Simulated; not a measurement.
## SiH3F: geometry relaxation

System: SiH3F.
Method: RKS PBE0-D4/def2-TZVP.

Figures and captions count atoms from 1; the log counts them from 0 in places.

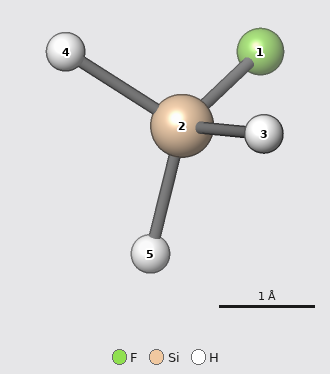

**Figure 1.** The structure as given in the input (ball-and-stick view, seen at a tilt; atoms are numbered from 1 in the order of the input).

### The input
```yaml
crystal:
  periodic: [false, false, false]
  atoms:
    - {symbol: F, position_ang: [1.254402, 0.264447, -0.157730]}
    - {symbol: Si, position_ang: [0.972225, 1.815987, 0.158418]}
    - {symbol: H, position_ang: [1.734914, 2.173788, 1.376303]}
    - {symbol: H, position_ang: [1.437826, 2.604062, -1.005739]}
    - {symbol: H, position_ang: [-0.481563, 1.988174, 0.370523]}
basis:
  gaussian: {orbitals: def2-TZVP}
hamiltonian: {xc: pbe0, dispersion: d4}
relax: {f_tol: 0.005, max_steps: 200}
```

Run on 8 threads of Arm Neoverse N1, 23 GiB of memory available, shared host.

Launched with:
```bash
dft run in.yaml --threads 8 --pin off --events-out ev --progress --plain --max-ram 19148MiB
```

### The program's output
```
Functional definition: PBE0
  name "PBE0"
  cite "Adamo & Barone, J. Chem. Phys. 110, 6158 (1999) doi:10.1063/1.478522"
  cite "Perdew, Burke & Ernzerhof, Phys. Rev. Lett. 77, 3865 (1996) doi:10.1103/PhysRevLett.77.3865"
  parent pbe
  parameter a = 0.25
  parameter kappa = 0.804
  parameter beta = 0.06672455060314922
  exchange = (1 - a)*pbe_x(kappa = kappa, mu = beta*pi^2/3) + a*exact_x
  correlation = pbe_c(beta = beta)
556 factors; their error is unknown
mean field evaluation 1: about -10638.8642 eV, gradient 3.0e1 eV
mean field evaluation 2: about -10637.2105 eV, gradient 4.7e1 eV
mean field evaluation 4: about -10640.1037 eV, gradient 4.5e-1 eV
mean field evaluation 8: about -10640.1479 eV, gradient 3.5e-3 eV
mean field -10640.14787754 eV, -391.0182223484 hartree, gradient 4.4e-5 eV, S^2 0.000000; 0 other end points of the search recorded, 0 dependent functions left out
the calculation of the forces begins
reference -10640.14790195 eV, -391.0182232455 hartree; 13, 13 occupied and 73, 73 virtual orbitals, 556 factors
relax step   1: F+E_penalty+E_count = -10640.18629398 eV  Δ(F+E_penalty+E_count) = +0.000e0 eV  max|allowed force component| = 3.310e-1 eV/Å  Δτ_max = 0.0000 Å  (20 SCF iters, accepted)
these checks for a lower state are left out or cut short: starts, cluster_reference, orbital_swaps, neighbouring_geometries, increment
556 factors; their error is unknown
mean field evaluation 16: about -10640.1492 eV, gradient 2.2e-5 eV
mean field -10640.14915801 eV, -391.0182694049 hartree, gradient 1.8e-5 eV, S^2 0.000000; 0 other end points of the search recorded, 0 dependent functions left out
the calculation of the forces begins
reference -10640.14918243 eV, -391.0182703020 hartree; 13, 13 occupied and 73, 73 virtual orbitals, 556 factors
relax step   2: F+E_penalty+E_count = -10640.18758924 eV  Δ(F+E_penalty+E_count) = -1.295e-3 eV  max|allowed force component| = 1.901e-1 eV/Å  Δτ_max = 0.0065 Å  (24 SCF iters, accepted)
these checks for a lower state are left out or cut short: starts, cluster_reference, orbital_swaps, neighbouring_geometries, increment
556 factors; their error is unknown
mean field -10640.14862487 eV, -391.0182498122 hartree, gradient 1.8e-5 eV, S^2 0.000000; 0 other end points of the search recorded, 0 dependent functions left out
the calculation of the forces begins
reference -10640.14864925 eV, -391.0182507082 hartree; 13, 13 occupied and 73, 73 virtual orbitals, 556 factors
relax step   3: F+E_penalty+E_count = -10640.18707369 eV  Δ(F+E_penalty+E_count) = +5.156e-4 eV  max|allowed force component| = 2.319e-1 eV/Å  Δτ_max = 0.0111 Å  (24 SCF iters, rejected (line search))
these checks for a lower state are left out or cut short: starts, cluster_reference, orbital_swaps, neighbouring_geometries, increment
556 factors; their error is unknown
mean field evaluation 32: about -10640.1497 eV, gradient 1.8e-5 eV
mean field -10640.14967344 eV, -391.0182883466 hartree, gradient 1.8e-5 eV, S^2 0.000000; 0 other end points of the search recorded, 0 dependent functions left out
the calculation of the forces begins
reference -10640.14969785 eV, -391.0182892434 hartree; 13, 13 occupied and 73, 73 virtual orbitals, 556 factors
relax step   4: F+E_penalty+E_count = -10640.18811998 eV  Δ(F+E_penalty+E_count) = -5.307e-4 eV  max|allowed force component| = 3.256e-3 eV/Å  Δτ_max = 0.0032 Å  (25 SCF iters, accepted)
```

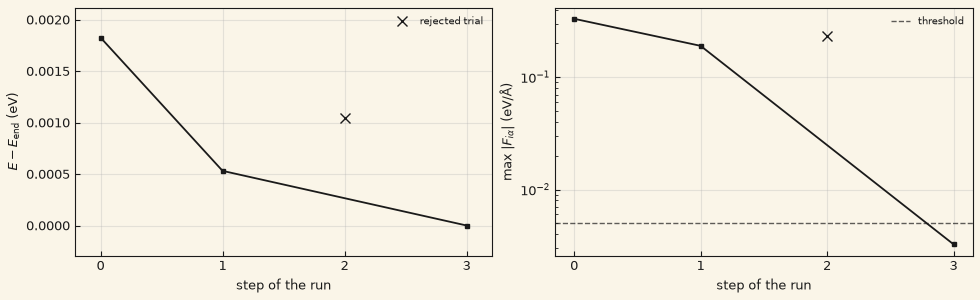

**Figure 2.** Progress of the relaxation, step by step (the first geometry is step 0 here and step 1 in the log). After 3 geometry steps the energy has fallen by 0.002 eV. Largest force component: 0.33 eV/Å at the start, 0.0033 eV/Å at the end. The line search rejected the trial step at point 2 (counted from 0) and went back. Si2 moves most after the best rigid fit: 0.009 Å. By element the largest moves are Si 0.009 Å, H 0.005 Å, F 0.004 Å. Among the contacts that change: F1–Si2 1.608 → 1.600 Å. (Atoms are counted from 1 in the order of the input.)

```
556 factors; their error is unknown
mean field -10640.14967344 eV, -391.0182883466 hartree, gradient 1.6e-5 eV, S^2 0.000000; 1 other end points of the search recorded, 0 dependent functions left out
the calculation of the forces begins
reference -10640.14969785 eV, -391.0182892434 hartree; 13, 13 occupied and 73, 73 virtual orbitals, 556 factors
Total energy: -10640.18814438 eV, -391.0197021275 hartree
Atom 0 at     1.250985     0.263373    -0.157234 Å, force    -0.000772     0.000192     0.000198 eV/Å
Atom 1 at     0.976391     1.808001     0.156272 Å, force     0.002054     0.002894     0.000007 eV/Å
Atom 2 at     1.732858     2.178081     1.375373 Å, force    -0.001002    -0.001701     0.003100 eV/Å
Atom 3 at     1.436246     2.608061    -1.002961 Å, force    -0.001466    -0.000479    -0.003256 eV/Å
Atom 4 at    -0.478676     1.988942     0.370325 Å, force     0.001187    -0.000906    -0.000050 eV/Å
Dipole moment:    -0.045649     0.254846     0.051797 e Å
```

### Trajectory as extended XYZ (Å, eV, eV/Å), 4 frames, from step=1 to step=4
```
5
Properties=species:S:1:pos:R:3:forces:R:3 step=1 energy=-10640.18629
F     1.2544    0.2644   -0.1577   -0.0672   0.2344   0.0526
Si    0.9722    1.8160    0.1584    0.1347  -0.3310  -0.0809
H     1.7349    2.1738    1.3763   -0.0154   0.0356   0.0148
H     1.4378    2.6041   -1.0057   -0.0167   0.0389   0.0041
H    -0.4816    1.9882    0.3705   -0.0355   0.0220   0.0094
5
Properties=species:S:1:pos:R:3:forces:R:3 step=2 energy=-10640.18759
F     1.2523    0.2613   -0.1578   -0.0322   0.1689   0.0346
Si    0.9764    1.8112    0.1568    0.0398  -0.1901  -0.0392
H     1.7320    2.1768    1.3774    0.0037   0.0090  -0.0009
H     1.4352    2.6075   -1.0052    0.0034   0.0082   0.0035
H    -0.4780    1.9898    0.3706   -0.0147   0.0040   0.0020
5
Properties=species:S:1:pos:R:3:forces:R:3 step=3 energy=-10640.18707 accepted=F
F     1.2496    0.2718   -0.1555    0.0411  -0.2319  -0.0471
Si    0.9763    1.8102    0.1567   -0.0245   0.1371   0.0278
H     1.7331    2.1743    1.3753    0.0103   0.0302   0.0275
H     1.4365    2.6045   -1.0043    0.0047   0.0382  -0.0169
H    -0.4777    1.9857    0.3697   -0.0316   0.0264   0.0087
5
Properties=species:S:1:pos:R:3:forces:R:3 step=4 energy=-10640.18812
F     1.2510    0.2634   -0.1572   -0.0008   0.0002   0.0002
Si    0.9764    1.8080    0.1563    0.0021   0.0029   0.0000
H     1.7329    2.1781    1.3754   -0.0010  -0.0017   0.0031
H     1.4362    2.6081   -1.0030   -0.0015  -0.0005  -0.0033
H    -0.4787    1.9889    0.3703    0.0012  -0.0009  -0.0001
```

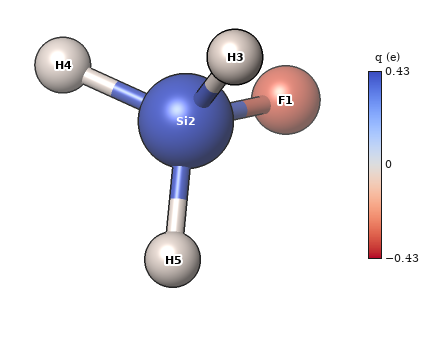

**Figure 3.** Mulliken charges, as the colour of each atom (ball-and-stick view, seen at a tilt; atoms are numbered from 1 in the order of the input; Mulliken charges depend strongly on the basis). By element: F −0.32, Si +0.41 and H −0.03 e.

### Summary

```csv
quantity,value
outcome,converged
total energy,−10640.1881 eV
mean-field energy,−10640.1497 eV
dispersion energy,−0.0384 eV
SCF solution under orbital rotations,stable
largest force (length of the vector) at the end,0.004 eV/Å
dipole moment,1.27 D
wall time,2 s (CPU time 11 s)
peak memory,0.53 GiB
```
